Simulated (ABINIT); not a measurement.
# SrCl₂: electron bands

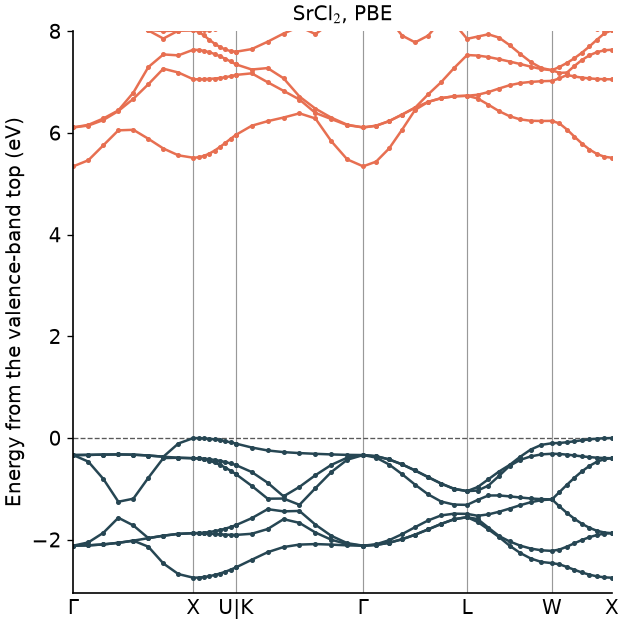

SrCl₂, cubic, space group Fm3̄m (No. 225); a = 6.977 Å. The bands below were calculated in ABINIT with the PBE functional (a plane-wave cutoff of 762 eV). Dots are the computed points. Zero is the top of the valence band.

Along this path the valence-band top lies at X and the conduction-band bottom at Γ. That makes an indirect gap of 5.34 eV. Vertical transitions start at 5.51 eV, at X. The top valence bands (6 of them) reach down to −2.7 eV. PBE as a rule gives too small a gap, so the measured one is probably larger.

Wall times in the study that this comes from, which may hold more runs than are used here (ABINIT, PBE, SrCl2, 3 atoms, cutoff 28 Ha), all on 4 MPI ranks of Arm Neoverse V1, shared host:

| run | k-mesh | wall time |
| --- | --- | --- |
| SCF | 6×6×6 | 12 s |
| bands | – | 20 s |

Each time is that of one step. Some steps read the files of earlier runs, which need not all be listed here.
